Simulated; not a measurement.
System: Sn, space group I4_1/amd (No. 141).

Starting cell:
```yaml
crystal:
  lattice:
    - [-2.97425, 2.97425, 1.61043]
    - [2.97425, -2.97425, 1.61043]
    - [2.97425, 2.97425, -1.61043]
  atoms:
    - { symbol: Sn, position: [0.75000, 0.25000, 0.50000] }
    - { symbol: Sn, position: [0.00000, 0.00000, 0.00000] }
```

Method: elastic stress-strain coefficients at zero temperature from small strains of the given cell, Voigt order xx yy zz yz xz xy, Cartesian axes of the cell vectors; plane waves with PAW datasets, Γ-centred k mesh. Level: PBE, no spin polarisation.

wave cutoff 420 eV; k mesh 14×14×14; occupations Fermi–Dirac; smearing width 0.15 eV; ions relaxed; strain amplitude 0.005.

Describe the result: the stiffness matrix in Voigt order.

Its least eigenvalue is close to zero (−1.2 GPa), so the crystal is at the edge of mechanical stability.

Stiffness matrix C (GPa), Voigt order:
|  | xx | yy | zz | yz | xz | xy |
| --- | --- | --- | --- | --- | --- | --- |
| xx | 53.7 | 54.9 | 31.5 | 0.0 | 0.0 | 0.0 |
| yy | 54.9 | 53.7 | 31.5 | 0.0 | 0.0 | 0.0 |
| zz | 31.5 | 31.5 | 77.2 | 0.0 | 0.0 | 0.0 |
| yz | 0.0 | 0.0 | 0.0 | 17.2 | 0.0 | 0.0 |
| xz | 0.0 | 0.0 | 0.0 | 0.0 | 17.2 | 0.0 |
| xy | 0.0 | 0.0 | 0.0 | 0.0 | 0.0 | 19.4 |

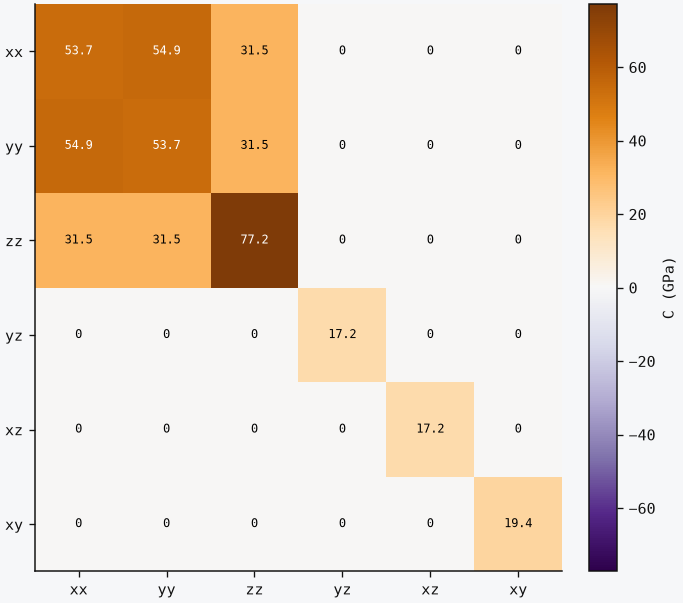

Caveats: metal sensitive to the k mesh.

Cost: the PBE elastic-constant run behind this (2 atoms in its input) needed 38 min of wall time on one thread of Intel Xeon at 2.5 GHz (Skylake/Cascade Lake), with a peak memory of 0.96 GiB. Command: `dft run input.yaml --threads 1 --pin off --max-ram 3072MiB --backend cpu --events-out ev --progress --plain --runs-dir out`. The host was shared, so the time is rough. The program was a development build.
